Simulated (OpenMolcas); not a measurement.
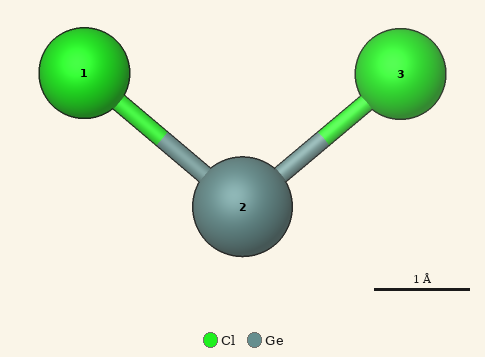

*The structure (ball-and-stick view, seen on its broad side; atoms are numbered from 1 in the order of the input). Sticks mark near contacts.*

Bond lengths as drawn: Cl–Ge 2.18 Å.

## Single-point calculation, with input and output: GeCl$_{2}$ (charge +1) (part 1 of 2)

GeCl$_{2}$, charge +1, multiplicity 2, computed with revPBE/aug-cc-pVDZ, UKS (OpenMolcas 26.06).

The geometry is that of the parent species in another charge or spin state. The geometry comes from this level: PBE0-D4/def2-TZVP.

## Log
```
--- Start Module: gateway ---

                                              &GATEWAY

                       available to each process: 1.9 GB of memory, 1 thread

 Basis Set     1 Label: CL.AUG-CC-PVDZ
 Basis set is read from library:.
 basistype.tbl is not found

 Basis Set     2 Label: GE.AUG-CC-PVDZ
 Basis set is read from library:.
 basistype.tbl is not found

 Basis Set     3 Label: CL.AUG-CC-PVDZ
 Basis set is read from library:.
 basistype.tbl is not found

++    Symmetry information:
      ---------------------

                    Character Table for C1

                             E
                    a        1  x, y, xy, Rz, z, xz, Ry, yz, Rx, I
--

++    Basis set information:
      ----------------------

      Basis set label: CL.AUG-CC-PVDZ.........

      Electronic valence basis set:
      ------------------
      Associated Effective Charge  17.000000 au
      Associated Actual Charge     17.000000 au
      Nuclear Model: Point charge

      Shell  nPrim  nBasis  Cartesian Spherical Contaminant
         s      13       5        X
         p       9       4        X
         d       2       2                 X

      Basis set label: GE.AUG-CC-PVDZ.........

      Electronic valence basis set:
      ------------------
      Associated Effective Charge  32.000000 au
      Associated Actual Charge     32.000000 au
      Nuclear Model: Point charge

      Shell  nPrim  nBasis  Cartesian Spherical Contaminant
         s      15       6        X
         p      12       5        X
         d       7       3                 X

      Basis set label: CL.AUG-CC-PVDZ.........

      Electronic valence basis set:
      ------------------
      Associated Effective Charge  17.000000 au
      Associated Actual Charge     17.000000 au
      Nuclear Model: Point charge

      Shell  nPrim  nBasis  Cartesian Spherical Contaminant
         s      13       5        X
         p       9       4        X
         d       2       2                 X
--

++    Molecular structure info:
      -------------------------

                    ************************************************
                    **** Cartesian Coordinates / bohr, angstrom ****
                    ************************************************

     Center  Label                x              y              z                     x              y              z
        1      CL1             -0.123626      -3.177915       0.798863             -0.065420      -1.681680       0.422740
        2      GE2             -0.795972       0.126933      -1.572290             -0.421210       0.067170      -0.832020
        3      CL3              0.919597       3.050963       0.773408              0.486630       1.614500       0.409270

                    ***************************************
                    *    InterNuclear Distances / bohr    *
                    ***************************************

               1 CL1           2 GE2           3 CL3
    1 CL1      0.000000
    2 GE2      4.122673        0.000000
    3 CL3      6.315685        4.122551        0.000000

                    *******************************************
                    *    InterNuclear Distances / angstrom    *
                    *******************************************

               1 CL1           2 GE2           3 CL3
    1 CL1      0.000000
    2 GE2      2.181625        0.000000
    3 CL3      3.342117        2.181560        0.000000
--

            Nuclear Potential Energy            309.66944780 au

--- Stop Module: gateway /rc=_RC_ALL_IS_WELL_ ---

--- Start Module: seward ---

                                              &SEWARD

                       available to each process: 1.9 GB of memory, 1 thread

               SEWARD will generate:
                  Multipole Moment integrals up to order  2
                  Kinetic Energy integrals
                  Nuclear Attraction integrals (point charge)
                  One-Electron Hamiltonian integrals
                  Velocity integrals
                  Orbital angular momentum around ( -0.2155   0.0344  -0.4257 )
                  Velocity quadrupole around ( -0.2155   0.0344  -0.4257 )
                  Two-Electron Repulsion integrals

                   Integrals are discarded if absolute value <: 1.00E-14
                   Integral cutoff threshold is set to       <: 1.00E-16

            Nuclear Potential Energy            309.66944780 au

      Basis set specifications :
      Symmetry species         a
      Basis functions           90

--- Stop Module: seward /rc=_RC_ALL_IS_WELL_ ---
--- Module seward spent 3 seconds ---

--- Start Module: scf ---

                                                &SCF

                       available to each process: 1.9 GB of memory, 1 thread

++    Input section:
      --------------

      Header of the integral files:

      Cartesian coordinates in angstrom:
      -----------------------------------------------------
      No.  Label        X            Y            Z
      -----------------------------------------------------
       1   CL1       -0.06542000  -1.68168000   0.42274000
       2   GE2       -0.42121000   0.06717000  -0.83202000
       3   CL3        0.48663000   1.61450000   0.40927000
      -----------------------------------------------------
      Nuclear repulsion energy =  309.66944780
--

++    Orbital specifications:
      -----------------------

      Symmetry species               1
                                     a
      Frozen orbitals                0
      Start temperature = 0.500
      End temperature   = 0.010
      Temperature Factor= 0.460
      Deleted orbitals               0
      Total number of orbitals      90
      Number of basis functions     90
--

      Molecular charge                           1.000

      Numerical integration parameters
      --------------------------------
      Radial quadrature type:                         MHL
      Size of radial grid:                            99
      Lebedev angular grid:                           41
      Angular grid pruned with the crowding factor:  1.00E+10
                                 and fading factor:  1.00E+01
      Screening threshold for integral computation:   1.00E-11
      Radial quadrature accuracy:                     1.00E-25
      Maximum batch size:                             128
      AO values are stored on disk
      The same grid will be used for all iterations.

      DFT functional specifications
      -----------------------------
      Using Libxc version: 6.2.2
      Please cite the following reference:
      S. Lehtola, C. Steigemann, M. J.T. Oliveira, and M. A.L. Marques.,  SoftwareX 7, 1–5 (2018) doi:10.1016/j.softx.2017.11.002

      * Revised PBE from Zhang & Yang
        - Y. Zhang and W. Yang.,  Phys. Rev. Lett. 80, 890 (1998) doi:10.1103/PhysRevLett.80.890
      * Perdew, Burke & Ernzerhof
        - J. P. Perdew, K. Burke, and M. Ernzerhof.,  Phys. Rev. Lett. 77, 3865 (1996) doi:10.1103/PhysRevLett.77.3865
        - J. P. Perdew, K. Burke, and M. Ernzerhof.,  Phys. Rev. Lett. 78, 1396 (1997) doi:10.1103/PhysRevLett.78.1396

++    Optimization specifications:
      ----------------------------

      SCF Algorithm: Conventional USCF
      D(i)-D(i-1) density differences are used
      Number of density matrices in core                 5
      Maximum number of NDDO SCF iterations            400
      Maximum number of HF SCF iterations              400
      Threshold for SCF energy change             1.00E-10
      Threshold for density matrix                1.00E-07
      Threshold for Fock matrix                   1.00E-07
      Threshold for linear dependence             1.00E-09
      Threshold at which DIIS is turned on        1.50E-01
      Maximum depth in the DIIS procedure                5
      Maximum depth in the BFGS Hessian update          30
      Threshold at which QNR/C2DIIS is turned on  7.50E-02
      Threshold for Norm(delta) (QNR/C2DIIS)      1.00E-05
      All orbitals punched on: UHFORB
--

      Input vectors read from INPORB
      Orbital file label: *Guess orbitals

++ Convergence information
                               UHF REVPBE     iterations: Energy and convergence statistics

Iter     Tot. REVPBE     One-elec.       Two-elec.     Energy      Max Dij or  Max Fij      DNorm      TNorm      AccCon     Time
         Energy          Energy          Energy        Change      Delta Norm                                                in Sec.

 The total and one-electron energies are shifted by a value of      2000. a.u.

   1  -994.835481994 -2883.327843700  1578.822913902   0.00E+00    2.07E-01*   2.95E+00*    1.25E+01   3.71E+02   None         1.
   2  -993.185477991 -2864.899458551  1562.044532757   1.65E+00*   2.07E-01*   2.77E-13     2.05E+01   3.68E+02   EDIIS        1.
   3  -995.785135428 -2901.699109968  1596.244526736  -2.60E+00*   7.25E-01*   2.03E-01*    6.81E+00   3.72E+02   EDIIS        1.
   4  -993.472156198 -2901.421482590  1598.279878589   2.31E+00*   2.78E-01*   1.54E-01*    1.03E+01   3.73E+02   EDIIS        1.
   5  -996.730105861 -2897.346216035  1590.946662370  -3.26E+00*   1.85E-01*   4.00E-02*    3.80E+00   3.72E+02   EDIIS        1.
   6  -996.703414090 -2900.565966331  1594.193104438   2.67E-02*   2.11E-01*   3.71E-02*    2.39E+00   3.72E+02   EDIIS        1.
   7  -996.763551887 -2900.592738225  1594.159738535  -6.01E-02*   1.65E-01*   2.02E-02*    1.18E+00   3.72E+02   EDIIS        1.
   8  -996.761409843 -2898.002362044  1591.571504398   2.14E-03*   4.97E-02*   1.36E-02*    1.10E+00   3.72E+02   EDIIS        1.
   9  -996.777907735 -2899.531302386  1593.083946847  -1.65E-02*   4.14E-02*   4.09E-03*    4.32E-01   3.72E+02   EDIIS        1.
  10  -996.777509933 -2899.169473715  1592.722515979   3.98E-04*   8.33E-03*   2.34E-03*    1.69E-01   3.72E+02   EDIIS        1.

       Fermi aufbau procedure completed!
      nOcc(alpha)=   33
      nOcc(beta) =   32

  11  -996.778093363 -2899.368084178  1592.920543012  -5.83E-04*   1.40E-02*   1.07E-03*    5.92E-02   3.72E+02   c2DIIS       1.
  12  -996.778064317 -2899.435228756  1592.987716636   2.90E-05*   5.89E-02*   2.09E-03*    6.25E-02   3.72E+02   QNRc2DIIS    1.
  13  -996.777791702 -2899.429922571  1592.982683066   2.73E-04*   4.89E-02*   5.58E-03*    1.32E-01   3.72E+02   QNRc2DIIS    1.
  14  -996.778109788 -2899.376839393  1592.929281802  -3.18E-04*   7.63E-03*   6.32E-04*    1.03E-01   3.72E+02   QNRc2DIIS    1.
  15  -996.778116664 -2899.395274155  1592.947709688  -6.88E-06*   3.15E-03*   2.66E-04*    1.40E-02   3.72E+02   QNRc2DIIS    1.
  16  -996.778117451 -2899.416137187  1592.968571932  -7.88E-07*   1.42E-03*   1.38E-04*    6.72E-03   3.72E+02   QNRc2DIIS    1.
  17  -996.778117755 -2899.409372205  1592.961806647  -3.04E-07*   2.79E-04*   6.82E-06*    2.91E-03   3.72E+02   QNRc2DIIS    2.
  18  -996.778117757 -2899.409358749  1592.961793188  -1.58E-09*   5.11E-05*   3.61E-06*    5.92E-04   3.72E+02   QNRc2DIIS    2.
  19  -996.778117757 -2899.409326594  1592.961761033  -4.99E-10*   1.22E-05*   1.25E-06*    1.55E-04   3.72E+02   QNRc2DIIS    1.
  20  -996.778117757 -2899.409386057  1592.961820496  -1.36E-11    4.67E-06    5.49E-07*    3.11E-05   3.72E+02   QNRc2DIIS    2.
  21  -996.778117757 -2899.409362833  1592.961797273  -3.64E-12    8.55E-07    4.07E-08     1.35E-05   3.72E+02   QNRc2DIIS    1.

       Convergence after  21 Iterations
--
```

The OpenMolcas run behind this (3 atoms in its input) took 35 s (wall time) on one thread of AMD EPYC 7R43 (Zen 3). The command was `pymolcas calc.inp > calc.log`. The host was shared, so the time is rough.
